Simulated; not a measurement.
# CH5AlN2: a spread of methods and bases, part 2 of 2

Gaussian basis; the settings change from run to run.

## (9) PBEsol/pcseg-2

Options: multiplicity 3, coordinates scaled by 1.05, high accuracy.

in.yaml

```yaml
crystal:
  periodic: [false, false, false]
  atoms:
    - {symbol: C, position_ang: [-0.064038, 2.107761, -0.830419]}
    - {symbol: N, position_ang: [0.239775, 0.935744, -0.347243]}
    - {symbol: Al, position_ang: [0.711782, -0.703566, 0.340097]}
    - {symbol: N, position_ang: [-0.611465, -1.954231, 0.692188]}
    - {symbol: H, position_ang: [-0.301422, 3.020055, -0.157584]}
    - {symbol: H, position_ang: [-0.118848, 2.321090, -1.967437]}
    - {symbol: H, position_ang: [2.304749, -1.039467, 0.632708]}
    - {symbol: H, position_ang: [-1.647489, -1.820063, 0.533938]}
    - {symbol: H, position_ang: [-0.420120, -2.916043, 1.085903]}
basis:
  gaussian: {orbitals: pcseg-2}
magnetization: {spin_polarized: true, initial_magnetization: 2}
hamiltonian: {xc: {name: PBEsol}}
accuracy: high
output: {forces: true}
```

Run with:

```
> dft run in.yaml --threads 2 --pin off --events-out ev --progress --plain --max-ram 4352MiB
```

What it wrote:

```text
Functional definition: PBEsol
  name "PBEsol"
  cite "Perdew et al., Phys. Rev. Lett. 100, 136406 (2008) doi:10.1103/PhysRevLett.100.136406"
  cite "Perdew, Burke & Ernzerhof, Phys. Rev. Lett. 77, 3865 (1996) doi:10.1103/PhysRevLett.77.3865"
  parent pbesol
  exchange = pbesol_x
  correlation = pbesol_c
3493 factors; integrals over basis functions are off by at most 4.5e-8 eV
mean field evaluation 1: about -10639.1332 eV, gradient 6.5e1 eV
mean field evaluation 2: about -10565.2417 eV, gradient 1.2e2 eV
mean field evaluation 4: about -10645.7435 eV, gradient 4.0e1 eV
mean field evaluation 8: about -10656.9724 eV, gradient 3.6e-1 eV
mean field evaluation 16: about -10656.9612 eV, gradient 1.1e-3 eV
mean field evaluation 32: about -10652.8242 eV, gradient 1.4e1 eV
mean field -10656.96122900 eV, -391.6361016181 hartree, gradient 4.5e-8 eV, S^2 2.003877; 4 other end points of the search recorded, 0 dependent functions left out
the calculation of the forces begins
reference -10656.96123470 eV, -391.6361018275 hartree; 20, 18 occupied and 174, 176 virtual orbitals, 3493 factors
Total energy: -10656.96123470 eV, -391.6361018275 hartree
Atom 0 at    -0.064038     2.107761    -0.830419 Å, force    -0.577695     2.119335    -0.879923 eV/Å
Atom 1 at     0.239775     0.935744    -0.347243 Å, force     0.400519    -1.620866     0.676022 eV/Å
Atom 2 at     0.711782    -0.703566     0.340097 Å, force    -0.663425    -0.001383    -0.071082 eV/Å
Atom 3 at    -0.611465    -1.954231     0.692188 Å, force     0.048800    -0.005632     0.005789 eV/Å
Atom 4 at    -0.301422     3.020055    -0.157584 Å, force     0.336753    -1.297667    -0.820826 eV/Å
Atom 5 at    -0.118848     2.321090    -1.967437 Å, force     0.100088    -0.393965     1.518656 eV/Å
Atom 6 at     2.304749    -1.039467     0.632708 Å, force    -0.856265     0.058644    -0.109122 eV/Å
Atom 7 at    -1.647489    -1.820063     0.533938 Å, force     1.468738    -0.141765     0.205588 eV/Å
Atom 8 at    -0.420120    -2.916043     1.085903 Å, force    -0.257512     1.283300    -0.525101 eV/Å
Dipole moment:    -0.177763    -0.253138     0.081028 e Å
```

Wall time 22 s (2 threads of Arm Neoverse V1, shared host); peak memory 0.96 GiB.

Largest force 2.366 eV/Å, dipole 1.54 D, ⟨S²⟩ 2.004.

## (10) LC-wPBE/cc-pVDZ

This run has charge +1, multiplicity 2, atoms shaken by 0.15 Å, a point charge of 2.00 e beside it.

in.yaml

```yaml
crystal:
  periodic: [false, false, false]
  atoms:
    - {symbol: C, position_ang: [-0.170411, 1.838381, -0.843939]}
    - {symbol: N, position_ang: [0.245623, 0.892729, -0.401624]}
    - {symbol: Al, position_ang: [0.632041, -0.549583, 0.303143]}
    - {symbol: N, position_ang: [-0.580729, -1.819106, 0.797430]}
    - {symbol: H, position_ang: [-0.358178, 2.935695, -0.217247]}
    - {symbol: H, position_ang: [-0.187030, 2.218387, -2.061376]}
    - {symbol: H, position_ang: [2.214414, -0.907597, 0.492053]}
    - {symbol: H, position_ang: [-1.522651, -1.655316, 0.607741]}
    - {symbol: H, position_ang: [-0.312796, -2.748814, 0.818349]}
basis:
  gaussian: {orbitals: cc-pVDZ, point_charges: [{charge: 2.00, position_ang: [5.319, -0.884, -0.417]}]}
total_charge: 1
magnetization: {spin_polarized: true, initial_magnetization: 1}
hamiltonian: {xc: {name: LC-wPBE}}
output: {forces: true}
```

Same command.

What it wrote:

```text
Functional definition: LC-wPBE
  name "LC-wPBE"
  cite "Vydrov & Scuseria, J. Chem. Phys. 125, 234109 (2006) doi:10.1063/1.2409292"
  cite "Heyd & Scuseria, J. Chem. Phys. 120, 7274 (2004) doi:10.1063/1.1668634"
  cite "Ernzerhof & Perdew, J. Chem. Phys. 109, 3313 (1998) doi:10.1063/1.476928"
  cite "Perdew, Burke & Ernzerhof, Phys. Rev. Lett. 77, 3865 (1996) doi:10.1103/PhysRevLett.77.3865"
  parent pbe
  parameter omega = 0.4/bohr
  exchange = pbe_x_sr(omega) + exact_x_lr(omega)
  correlation = pbe_c
1119 factors; their error is unknown
358 factors; integrals over basis functions are off by at most 3.2e-5 eV
mean field evaluation 1: about -10662.0229 eV, gradient 5.8e1 eV
mean field evaluation 2: about -10653.2713 eV, gradient 6.9e1 eV
mean field evaluation 4: about -10675.9624 eV, gradient 4.7e0 eV
mean field evaluation 8: about -10676.1426 eV, gradient 3.3e-1 eV
mean field evaluation 16: about -10676.1037 eV, gradient 4.0e-3 eV
mean field -10676.10368732 eV, -392.3395739861 hartree, gradient 4.0e-5 eV, S^2 0.771832; 2 other end points of the search recorded, 0 dependent functions left out
the calculation of the forces begins
reference -10676.10368733 eV, -392.3395739864 hartree; 19, 18 occupied and 66, 67 virtual orbitals, 1119 factors
Total energy: -10676.10368733 eV, -392.3395739864 hartree
Atom 0 at    -0.170411     1.838381    -0.843939 Å, force    -3.316860    13.091079    -5.741226 eV/Å
Atom 1 at     0.245623     0.892729    -0.401624 Å, force     1.825937    -3.682429     1.663596 eV/Å
Atom 2 at     0.632041    -0.549583     0.303143 Å, force     0.713061    -7.520217     3.608677 eV/Å
Atom 3 at    -0.580729    -1.819106     0.797430 Å, force     2.872469     4.107600    -0.852837 eV/Å
Atom 4 at    -0.358178     2.935695    -0.217247 Å, force    -0.027469    -2.346788    -1.070187 eV/Å
Atom 5 at    -0.187030     2.218387    -2.061376 Å, force    -0.384308    -1.136884     2.461524 eV/Å
Atom 6 at     2.214414    -0.907597     0.492053 Å, force     0.079843     0.441473    -0.401881 eV/Å
Atom 7 at    -1.522651    -1.655316     0.607741 Å, force    -2.364217    -0.078818    -0.183714 eV/Å
Atom 8 at    -0.312796    -2.748814     0.818349 Å, force     0.383849    -2.661804     0.359402 eV/Å
Dipole moment:    -0.874813     1.278023    -0.603013 e Å
```

Run time: 3.5 s. Hardware: 2 threads of Arm Neoverse V1, shared host.

Largest force 14.674 eV/Å, ⟨S²⟩ 0.772.

## (11) The runs in one table

| level | charge | multiplicity | geometry | functions | energy (eV) | time |
| --- | --- | --- | --- | --- | --- | --- |
| r2SCAN50/def2-mTZVPP | 0 | 1 | relaxed | 114 | -10693.334 | 3.7 s |
| PBE0-DH/cc-pVTZ | 0 | 1 | shaken | 194 | -10684.838 | 14 s |
| SVWN5/def2-mTZVP | 0 | 1 | shaken | 94 | -10633.888 | 1.2 s |
| rPW86-PBE/ANO-RCC-VTZP | 0 | 1 | relaxed | 194 | -10728.978 | 11 s |
| SVWN5/pcseg-2 | 0 | 1 | shaken | 194 | -10633.482 | 13 s |
| wPBEh/cc-pVDZ | 0 | 1 | relaxed | 85 | -10688.772 | 3.1 s |
| PBE0-DH/def2-SVP | 0 | 1 | relaxed | 85 | -10681.907 | 1.9 s |
| PBEsol/pcseg-2 | 0 | 3 | scaled | 194 | -10656.961 | 22 s |
| LC-wPBE/cc-pVDZ | 1 | 2 | shaken, point charge | 85 | -10676.104 | 3.5 s |

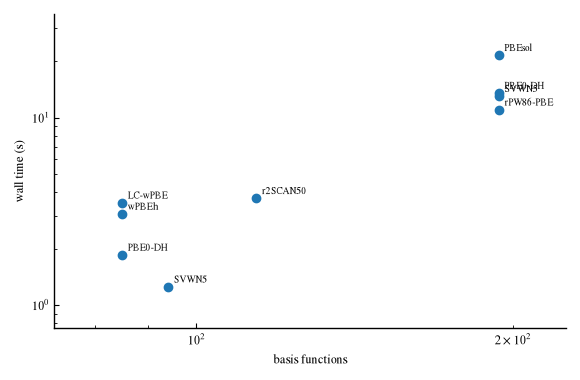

Wall time against the number of basis functions (shared host).

## (12) Summary of results

What follows sums up all 2 parts.

```
                                         quantity                    value
                                             runs                        9
                                         quickest  SVWN5/def2-mTZVP, 1.2 s
                                          slowest     PBEsol/pcseg-2, 22 s
spread of total energies, same state and geometry                  47.1 eV
                  dipole, same state and geometry           1.21 to 1.31 D
```

What this shows: Run time spans a factor of 17, from SVWN5/def2-mTZVP to PBEsol/pcseg-2. The jobs differ in tasks and options as well as level. The totals spread over 47 eV; they can't be compared across methods or bases. Some of these runs are scalar-relativistic and others not, which shifts the totals of all-electron atoms past neon by eV; core potentials, where a basis has them, take the core out of the total altogether. At the PBE0-D4/def2-TZVP geometry and in the same state, runs without warnings or point charges leave forces up to 0.65 eV/Å (r2SCAN50/def2-mTZVPP), against 15.4 eV/Å where the atoms were moved. At that geometry and state the dipole changes by 9 % between the lowest and highest value.
